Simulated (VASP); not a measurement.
# Dynamics of YN at finite temperature, part 2 of 4

What do the atoms of YN do when heated? The start is a cell from a database of measured crystal structures.

VASP 6.6.1; PBE; plane waves and PAW (Y_sv, N).

So far. Step 2 (Relax the host): The run ended after 3 ionic steps, 0.004 eV below its first step, once forces and stress met EDIFFG = -0.02.

### Step 3. Molecular dynamics

System of this step: YN. It takes space group Fm-3m (No. 225, cubic). The conventional cell has a = 4.905 Å, b = 4.905 Å, c = 4.905 Å, α = 90.00°, β = 90.00°, γ = 90.00°. Nearest to Y lie 6 N at 2.45 Å. Nearest to N lie 6 Y at 2.45 Å. Farther neighbours and most contacts between anions are not listed.

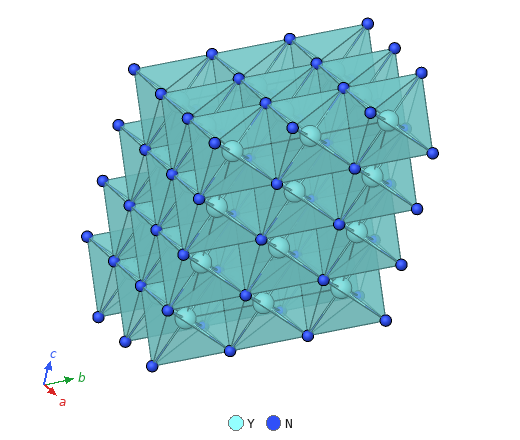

The cell of this step (yttrium teal, nitrogen blue). Some periodic images of atoms are drawn too.

Few k-points, a looser threshold and, at fixed cell, a modest cutoff make many steps affordable, at some cost in the accuracy of forces and more in that of pressure. The electronic smearing is set to the highest ionic temperature of the stage, and to no less than 300 K.

The input, INCAR:

```
SYSTEM = YN
PREC = Normal
ENCUT = 340
EDIFF = 1E-04
NELM = 120
ISMEAR = -1
SIGMA = 0.1551
LREAL = Auto
ALGO = VeryFast
GGA = PE
NBANDS = 120
LWAVE = .FALSE.
LCHARG = .FALSE.
NCORE = 4
IBRION = 0
NSW = 250
POTIM = 1
TEBEG = 1800
TEEND = 1800
ISYM = 0
ISIF = 2
NELMIN = 4
MAXMIX = 40
NBLOCK = 1
RANDOM_SEED = 532401 0 0
NWRITE = 1
MDALGO = 1
ANDERSEN_PROB = 0
```

The input, POSCAR:

```
YN
1.0
    0.0000000000      4.9049660814      4.9049660814
    4.9049660814      0.0000000000      4.9049660814
    7.3574491221      7.3574491221      0.0000000000
Y N
12 12
Direct
    0.0000000000      0.0000000000      0.0000000000
    0.0000000000      0.0000000000      0.3333333333
    0.0000000000      0.0000000000      0.6666666667
    0.0000000000      0.5000000000      0.0000000000
    0.0000000000      0.5000000000      0.3333333333
    0.0000000000      0.5000000000      0.6666666667
    0.5000000000      0.0000000000      0.0000000000
    0.5000000000      0.0000000000      0.3333333333
    0.5000000000      0.0000000000      0.6666666667
    0.5000000000      0.5000000000      0.0000000000
    0.5000000000      0.5000000000      0.3333333333
    0.5000000000      0.5000000000      0.6666666667
    0.2500000000      0.2500000000      0.1666666667
    0.2500000000      0.2500000000      0.5000000000
    0.2500000000      0.2500000000      0.8333333333
    0.2500000000      0.7500000000      0.1666666667
    0.2500000000      0.7500000000      0.5000000000
    0.2500000000      0.7500000000      0.8333333333
    0.7500000000      0.2500000000      0.1666666667
    0.7500000000      0.2500000000      0.5000000000
    0.7500000000      0.2500000000      0.8333333333
    0.7500000000      0.7500000000      0.1666666667
    0.7500000000      0.7500000000      0.5000000000
    0.7500000000      0.7500000000      0.8333333333
```

The input, KPOINTS:

```
Automatic mesh
0
Gamma
1 1 1
0 0 0
```

PAW data sets: Y_sv and N (PBE family, release 64).

Launch:

```console
mpirun -np 4 vasp_gam
```

Log:

```text
[banner, memory and clock lines left out]
running    4 mpi-ranks, on    1 nodes
 distrk:  each k-point on    4 cores,    1 groups
 distr:  one band on    4 cores,    1 groups

 POSCAR found type information on POSCAR Y N
 POSCAR found :  2 types and      24 ions
 LDA part: xc-table for (Slater+PW92), standard interpolation
 POSCAR, INCAR and KPOINTS ok, starting setup
 FFT: planning ... GRIDC
 FFT: planning ... GRID_SOFT
 FFT: planning ... GRID
 WAVECAR not read
 prediction of wavefunctions initialized - no I/O
 entering main loop
       N       E                     dE             d eps       ncg     rms          rms(c)
RMM:   1     0.222407760495E+04    0.22241E+04   -0.74650E+04   120   0.103E+03
RMM:   2     0.507879226334E+03   -0.17162E+04   -0.23625E+04   120   0.299E+02
RMM:   3     0.334743908740E+02   -0.47440E+03   -0.88393E+03   120   0.178E+02
RMM:   4    -0.270112532341E+02   -0.60486E+02   -0.23311E+03   120   0.113E+02
RMM:   5    -0.133739967883E+03   -0.10673E+03   -0.97344E+02   120   0.540E+01
RMM:   6    -0.199460322502E+03   -0.65720E+02   -0.51338E+02   120   0.448E+01
RMM:   7    -0.227984973630E+03   -0.28525E+02   -0.26438E+02   120   0.262E+01
RMM:   8    -0.247624873159E+03   -0.19640E+02   -0.14007E+02   120   0.219E+01
RMM:   9    -0.258725202433E+03   -0.11100E+02   -0.10907E+02   417   0.130E+01
RMM:  10    -0.260208710397E+03   -0.14835E+01   -0.13133E+01   421   0.455E+00
RMM:  11    -0.260477088146E+03   -0.26838E+00   -0.22874E+00   418   0.214E+00
RMM:  12    -0.260542103288E+03   -0.65015E-01   -0.58171E-01   414   0.104E+00    0.104E+02
RMM:  13    -0.217402779202E+03    0.43139E+02   -0.28225E+02   413   0.256E+01    0.122E+02
RMM:  14    -0.216271313102E+03    0.11315E+01   -0.11110E+01   383   0.613E+00    0.104E+02
RMM:  15    -0.215151452991E+03    0.11199E+01   -0.11704E+01   360   0.627E+00    0.717E+00
RMM:  16    -0.214838561007E+03    0.31289E+00   -0.20467E+00   351   0.238E+00    0.412E+00
RMM:  17    -0.214870182559E+03   -0.31622E-01   -0.49527E-01   345   0.107E+00    0.250E+00
RMM:  18    -0.214881988356E+03   -0.11806E-01   -0.19785E-01   377   0.614E-01    0.139E+00
RMM:  19    -0.214889553029E+03   -0.75647E-02   -0.68113E-02   369   0.408E-01    0.799E-01
RMM:  20    -0.214890484276E+03   -0.93125E-03   -0.30143E-02   351   0.321E-01    0.323E-01
RMM:  21    -0.214891367776E+03   -0.88350E-03   -0.13211E-02   366   0.172E-01    0.181E-01
RMM:  22    -0.214891704587E+03   -0.33681E-03   -0.41079E-03   296   0.868E-02    0.134E-01
RMM:  23    -0.214891804365E+03   -0.99778E-04   -0.15315E-03   257   0.523E-02    0.115E-01
RMM:  24    -0.214891789066E+03    0.15298E-04   -0.47573E-04   219   0.475E-02
      1 T=  1800. E= -.20954038E+03 F= -.21489179E+03 E0= -.21452686E+03  EK= 0.53514E+01 SP= 0.00E+00 SK= 0.00E+00
 bond charge predicted
       N       E                     dE             d eps       ncg     rms          rms(c)
RMM:   1    -0.214834358729E+03    0.57446E-01   -0.12854E+01   240   0.904E+00    0.104E+00
RMM:   2    -0.214869432933E+03   -0.35074E-01   -0.44636E-01   285   0.204E+00    0.119E+00
RMM:   3    -0.214879326665E+03   -0.98937E-02   -0.12018E-01   404   0.675E-01    0.161E+00
RMM:   4    -0.214882521945E+03   -0.31953E-02   -0.23671E-02   396   0.282E-01    0.169E+00
RMM:   5    -0.214886452400E+03   -0.39305E-02   -0.84406E-03   394   0.180E-01    0.215E+00
RMM:   6    -0.214890452327E+03   -0.39999E-02   -0.16506E-01   377   0.879E-01    0.260E+00
RMM:   7    -0.214886081902E+03    0.43704E-02   -0.64974E-03   310   0.229E-01    0.211E+00
RMM:   8    -0.214878486166E+03    0.75957E-02   -0.13645E-02   276   0.289E-01    0.723E-01
RMM:   9    -0.214878353317E+03    0.13285E-03   -0.15919E-02   289   0.279E-01    0.487E-01
RMM:  10    -0.214877902523E+03    0.45079E-03   -0.21468E-03   277   0.124E-01    0.610E-02
RMM:  11    -0.214877981551E+03   -0.79028E-04   -0.82292E-04   299   0.615E-02
      2 T=  1795. E= -.20954113E+03 F= -.21487798E+03 E0= -.21451327E+03  EK= 0.53368E+01 SP= 0.00E+00 SK= 0.00E+00
[... from here on, the cycles between the ionic steps are left out ...]
      5 T=  1730. E= -.20954218E+03 F= -.21468453E+03 E0= -.21432477E+03  EK= 0.51423E+01 SP= 0.00E+00 SK= 0.00E+00
      9 T=  1548. E= -.20953986E+03 F= -.21414295E+03 E0= -.21380174E+03  EK= 0.46031E+01 SP= 0.00E+00 SK= 0.00E+00
     13 T=  1314. E= -.20953862E+03 F= -.21344617E+03 E0= -.21313807E+03  EK= 0.39075E+01 SP= 0.00E+00 SK= 0.00E+00
     17 T=  1098. E= -.20953766E+03 F= -.21280268E+03 E0= -.21254352E+03  EK= 0.32650E+01 SP= 0.00E+00 SK= 0.00E+00
     21 T=   950. E= -.20953740E+03 F= -.21236312E+03 E0= -.21215820E+03  EK= 0.28257E+01 SP= 0.00E+00 SK= 0.00E+00
     25 T=   874. E= -.20953852E+03 F= -.21213573E+03 E0= -.21198353E+03  EK= 0.25972E+01 SP= 0.00E+00 SK= 0.00E+00
     29 T=   830. E= -.20953816E+03 F= -.21200434E+03 E0= -.21189780E+03  EK= 0.24662E+01 SP= 0.00E+00 SK= 0.00E+00
     33 T=   777. E= -.20953923E+03 F= -.21184796E+03 E0= -.21177425E+03  EK= 0.23087E+01 SP= 0.00E+00 SK= 0.00E+00
     37 T=   707. E= -.20953880E+03 F= -.21164119E+03 E0= -.21159102E+03  EK= 0.21024E+01 SP= 0.00E+00 SK= 0.00E+00
     41 T=   646. E= -.20953882E+03 F= -.21145856E+03 E0= -.21142399E+03  EK= 0.19197E+01 SP= 0.00E+00 SK= 0.00E+00
     45 T=   629. E= -.20953960E+03 F= -.21140831E+03 E0= -.21138453E+03  EK= 0.18687E+01 SP= 0.00E+00 SK= 0.00E+00
     49 T=   677. E= -.20954129E+03 F= -.21155273E+03 E0= -.21153225E+03  EK= 0.20114E+01 SP= 0.00E+00 SK= 0.00E+00
     53 T=   778. E= -.20954030E+03 F= -.21185343E+03 E0= -.21184219E+03  EK= 0.23131E+01 SP= 0.00E+00 SK= 0.00E+00
     57 T=   898. E= -.20954112E+03 F= -.21221076E+03 E0= -.21220229E+03  EK= 0.26696E+01 SP= 0.00E+00 SK= 0.00E+00
     61 T=  1004. E= -.20954136E+03 F= -.21252686E+03 E0= -.21251984E+03  EK= 0.29855E+01 SP= 0.00E+00 SK= 0.00E+00
     65 T=  1085. E= -.20954094E+03 F= -.21276533E+03 E0= -.21275896E+03  EK= 0.32244E+01 SP= 0.00E+00 SK= 0.00E+00
     69 T=  1156. E= -.20954065E+03 F= -.21297834E+03 E0= -.21297257E+03  EK= 0.34377E+01 SP= 0.00E+00 SK= 0.00E+00
[...]
WARNING in EDDRMM: call to ZHEGV failed, returncode =   6  3     76
     73 T=  1254. E= -.20954010E+03 F= -.21326757E+03 E0= -.21326189E+03  EK= 0.37275E+01 SP= 0.00E+00 SK= 0.00E+00
     77 T=  1383. E= -.20954087E+03 F= -.21365343E+03 E0= -.21364726E+03  EK= 0.41126E+01 SP= 0.00E+00 SK= 0.00E+00
     81 T=  1510. E= -.20954143E+03 F= -.21402968E+03 E0= -.21402260E+03  EK= 0.44883E+01 SP= 0.00E+00 SK= 0.00E+00
     85 T=  1589. E= -.20954183E+03 F= -.21426716E+03 E0= -.21425833E+03  EK= 0.47253E+01 SP= 0.00E+00 SK= 0.00E+00
     89 T=  1595. E= -.20954240E+03 F= -.21428470E+03 E0= -.21427327E+03  EK= 0.47423E+01 SP= 0.00E+00 SK= 0.00E+00
     93 T=  1518. E= -.20954296E+03 F= -.21405457E+03 E0= -.21403978E+03  EK= 0.45116E+01 SP= 0.00E+00 SK= 0.00E+00
     97 T=  1376. E= -.20954258E+03 F= -.21363381E+03 E0= -.21361542E+03  EK= 0.40912E+01 SP= 0.00E+00 SK= 0.00E+00
[...]
WARNING in EDDRMM: call to ZHEGV failed, returncode =   6  3     52
    101 T=  1236. E= -.20954249E+03 F= -.21321625E+03 E0= -.21319488E+03  EK= 0.36738E+01 SP= 0.00E+00 SK= 0.00E+00
    105 T=  1180. E= -.20954213E+03 F= -.21304933E+03 E0= -.21302644E+03  EK= 0.35072E+01 SP= 0.00E+00 SK= 0.00E+00
    109 T=  1234. E= -.20954322E+03 F= -.21321168E+03 E0= -.21318935E+03  EK= 0.36685E+01 SP= 0.00E+00 SK= 0.00E+00
    113 T=  1338. E= -.20954433E+03 F= -.21352215E+03 E0= -.21350146E+03  EK= 0.39778E+01 SP= 0.00E+00 SK= 0.00E+00
    117 T=  1401. E= -.20954420E+03 F= -.21371045E+03 E0= -.21369124E+03  EK= 0.41663E+01 SP= 0.00E+00 SK= 0.00E+00
    121 T=  1381. E= -.20954433E+03 F= -.21365081E+03 E0= -.21363189E+03  EK= 0.41065E+01 SP= 0.00E+00 SK= 0.00E+00
    125 T=  1307. E= -.20954408E+03 F= -.21343041E+03 E0= -.21341023E+03  EK= 0.38863E+01 SP= 0.00E+00 SK= 0.00E+00
    129 T=  1237. E= -.20954389E+03 F= -.21322170E+03 E0= -.21319894E+03  EK= 0.36778E+01 SP= 0.00E+00 SK= 0.00E+00
    133 T=  1200. E= -.20954439E+03 F= -.21311151E+03 E0= -.21308804E+03  EK= 0.35671E+01 SP= 0.00E+00 SK= 0.00E+00
[...]
WARNING in EDDRMM: call to ZHEGV failed, returncode =   6  3     88
    137 T=  1183. E= -.20954507E+03 F= -.21306177E+03 E0= -.21303909E+03  EK= 0.35167E+01 SP= 0.00E+00 SK= 0.00E+00
    141 T=  1163. E= -.20954672E+03 F= -.21300376E+03 E0= -.21298274E+03  EK= 0.34570E+01 SP= 0.00E+00 SK= 0.00E+00
    145 T=  1135. E= -.20954669E+03 F= -.21291973E+03 E0= -.21290200E+03  EK= 0.33730E+01 SP= 0.00E+00 SK= 0.00E+00
    149 T=  1107. E= -.20954716E+03 F= -.21283699E+03 E0= -.21282089E+03  EK= 0.32898E+01 SP= 0.00E+00 SK= 0.00E+00
    153 T=  1083. E= -.20954698E+03 F= -.21276705E+03 E0= -.21275094E+03  EK= 0.32201E+01 SP= 0.00E+00 SK= 0.00E+00
    157 T=  1059. E= -.20954762E+03 F= -.21269691E+03 E0= -.21268023E+03  EK= 0.31493E+01 SP= 0.00E+00 SK= 0.00E+00
    161 T=  1052. E= -.20954718E+03 F= -.21267353E+03 E0= -.21265606E+03  EK= 0.31264E+01 SP= 0.00E+00 SK= 0.00E+00
    165 T=  1095. E= -.20954706E+03 F= -.21280225E+03 E0= -.21278371E+03  EK= 0.32552E+01 SP= 0.00E+00 SK= 0.00E+00
    169 T=  1189. E= -.20954800E+03 F= -.21308184E+03 E0= -.21306135E+03  EK= 0.35338E+01 SP= 0.00E+00 SK= 0.00E+00
    173 T=  1277. E= -.20954949E+03 F= -.21334510E+03 E0= -.21332138E+03  EK= 0.37956E+01 SP= 0.00E+00 SK= 0.00E+00
    177 T=  1299. E= -.20955010E+03 F= -.21341239E+03 E0= -.21338493E+03  EK= 0.38623E+01 SP= 0.00E+00 SK= 0.00E+00
    181 T=  1246. E= -.20954972E+03 F= -.21325308E+03 E0= -.21322209E+03  EK= 0.37034E+01 SP= 0.00E+00 SK= 0.00E+00
    185 T=  1166. E= -.20954902E+03 F= -.21301505E+03 E0= -.21298235E+03  EK= 0.34660E+01 SP= 0.00E+00 SK= 0.00E+00
[...]
WARNING in EDDRMM: call to ZHEGV failed, returncode =   6  3     97
    189 T=  1133. E= -.20954809E+03 F= -.21291642E+03 E0= -.21288388E+03  EK= 0.33683E+01 SP= 0.00E+00 SK= 0.00E+00
    193 T=  1182. E= -.20954857E+03 F= -.21306249E+03 E0= -.21303268E+03  EK= 0.35139E+01 SP= 0.00E+00 SK= 0.00E+00
    197 T=  1285. E= -.20955003E+03 F= -.21336888E+03 E0= -.21334401E+03  EK= 0.38189E+01 SP= 0.00E+00 SK= 0.00E+00
    201 T=  1387. E= -.20955049E+03 F= -.21367530E+03 E0= -.21365621E+03  EK= 0.41248E+01 SP= 0.00E+00 SK= 0.00E+00
    205 T=  1455. E= -.20955055E+03 F= -.21387725E+03 E0= -.21386299E+03  EK= 0.43267E+01 SP= 0.00E+00 SK= 0.00E+00
    209 T=  1473. E= -.20955121E+03 F= -.21392904E+03 E0= -.21391772E+03  EK= 0.43778E+01 SP= 0.00E+00 SK= 0.00E+00
    213 T=  1430. E= -.20955058E+03 F= -.21380329E+03 E0= -.21379342E+03  EK= 0.42527E+01 SP= 0.00E+00 SK= 0.00E+00
    217 T=  1328. E= -.20955028E+03 F= -.21349708E+03 E0= -.21348717E+03  EK= 0.39468E+01 SP= 0.00E+00 SK= 0.00E+00
    221 T=  1189. E= -.20954990E+03 F= -.21308597E+03 E0= -.21307536E+03  EK= 0.35361E+01 SP= 0.00E+00 SK= 0.00E+00
    225 T=  1068. E= -.20954948E+03 F= -.21272538E+03 E0= -.21271385E+03  EK= 0.31759E+01 SP= 0.00E+00 SK= 0.00E+00
    229 T=  1015. E= -.20954938E+03 F= -.21256574E+03 E0= -.21255391E+03  EK= 0.30164E+01 SP= 0.00E+00 SK= 0.00E+00
    233 T=  1045. E= -.20955063E+03 F= -.21265877E+03 E0= -.21264737E+03  EK= 0.31081E+01 SP= 0.00E+00 SK= 0.00E+00
[...]
WARNING in EDDRMM: call to ZHEGV failed, returncode =   6  3     91
    237 T=  1129. E= -.20955239E+03 F= -.21290787E+03 E0= -.21289753E+03  EK= 0.33555E+01 SP= 0.00E+00 SK= 0.00E+00
    241 T=  1191. E= -.20955375E+03 F= -.21309497E+03 E0= -.21308643E+03  EK= 0.35412E+01 SP= 0.00E+00 SK= 0.00E+00
    245 T=  1167. E= -.20955421E+03 F= -.21302430E+03 E0= -.21301758E+03  EK= 0.34701E+01 SP= 0.00E+00 SK= 0.00E+00
    249 T=  1072. E= -.20955298E+03 F= -.21274007E+03 E0= -.21273417E+03  EK= 0.31871E+01 SP= 0.00E+00 SK= 0.00E+00
Information: wavefunction orthogonal band  102  0.8836
Information: wavefunction orthogonal band  110  0.8677
Information: wavefunction orthogonal band  117  0.8596
Information: wavefunction orthogonal band  118  0.8828
 bond charge predicted
 prediction of wavefunctions
       N       E                     dE             d eps       ncg     rms          rms(c)
RMM:   1    -0.212666787123E+03    0.73242E-01   -0.18271E-01   308   0.755E-01    0.122E-01
RMM:   2    -0.212668910152E+03   -0.21230E-02   -0.20239E-02   317   0.320E-01    0.108E-01
RMM:   3    -0.212669299340E+03   -0.38919E-03   -0.41284E-03   372   0.132E-01    0.585E-02
RMM:   4    -0.212669431258E+03   -0.13192E-03   -0.12854E-03   326   0.602E-02    0.533E-02
RMM:   5    -0.212669460732E+03   -0.29474E-04   -0.35443E-04   214   0.349E-02
    250 T=  1048. E= -.20955270E+03 F= -.21266946E+03 E0= -.21266364E+03  EK= 0.31168E+01 SP= 0.00E+00 SK= 0.00E+00
Information: wavefunction orthogonal band  105  0.8442
Information: wavefunction orthogonal band  110  0.8915
Information: wavefunction orthogonal band  120  0.8895
 bond charge predicted
 prediction of wavefunctions
 wavefunctions rotated
```

Elapsed: 22 min, on 4 MPI ranks of AMD EPYC 7R43, shared host; peak memory 0.43 GiB.

[end of part 2 of 4]

[Lines on the potential files, build, host, timing and source positions are cut from VASP's logs without a mark.]

[Logs are printed without paths, hosts, clocks, repeated set-up lines and the standing remarks that a program may print on its own settings, such as how far it seeks lower states.]

[Hosts, paths, dates, database ids (printed as entryN), source tags and the programs' standing remarks are cut or masked in the printed files.]

[Runs that stopped without an error message from VASP are left out.]
